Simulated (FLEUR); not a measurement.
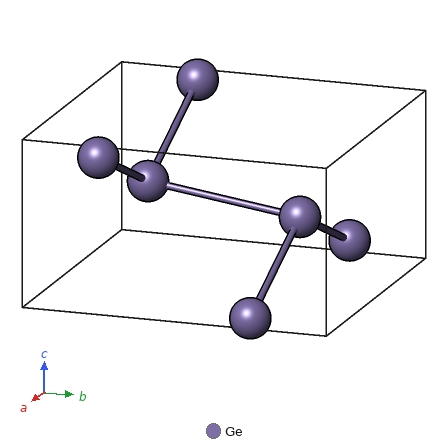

System: Ge, space group Imma (No. 74). The picture shows the conventional cell.

The given structure:
```yaml
crystal:
  lattice:
    - [-2.49590, 2.65086, 1.43695]
    - [2.49590, -2.65086, 1.43695]
    - [2.49590, 2.65086, -1.43695]
  atoms:
    - { symbol: Ge, position: [0.31406, 0.06406, 0.25000] }
    - { symbol: Ge, position: [0.68594, 0.93594, 0.75000] }
```

Computed with FLEUR MaX-R8.1 (later development tree): all-electron LAPW DFT, no spin polarisation; energies at scaled volumes of the given cell, shape and fractions fixed, counted from the fit's minimum, third-order Birch-Murnaghan fit. Level: SCAN.

k mesh 11×11×11; occupations Fermi–Dirac; smearing width 0.05 eV; potentials all electron; program settings basis FLAPW, kmax 4.32 1/bohr.

What does the calculation give for the energy against volume? The volume takes the values 17.87, 18.25, 19.01, 19.78, 20.16 Å³/atom.

A third-order Birch–Murnaghan fit gives V0 = 18.56 Å³/atom, B0 = 78.3 GPa and B′ = 4.8. The energy is 6.61 meV/atom at volume 17.87 Å³/atom and 28.73 meV/atom at 20.16 Å³/atom; the lowest computed point is at volume 18.25 Å³/atom (1.24 meV/atom).

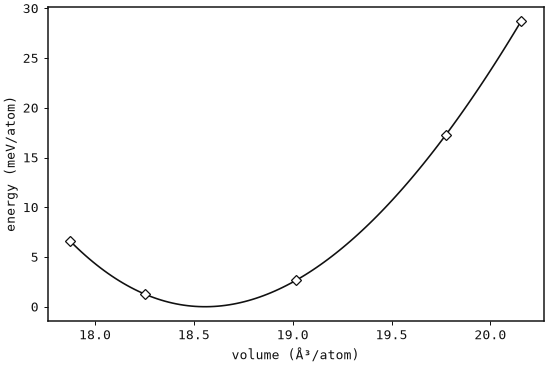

Keep in mind: shape and atomic fractions are frozen while scaling, which makes layered, chain and framework solids too stiff.
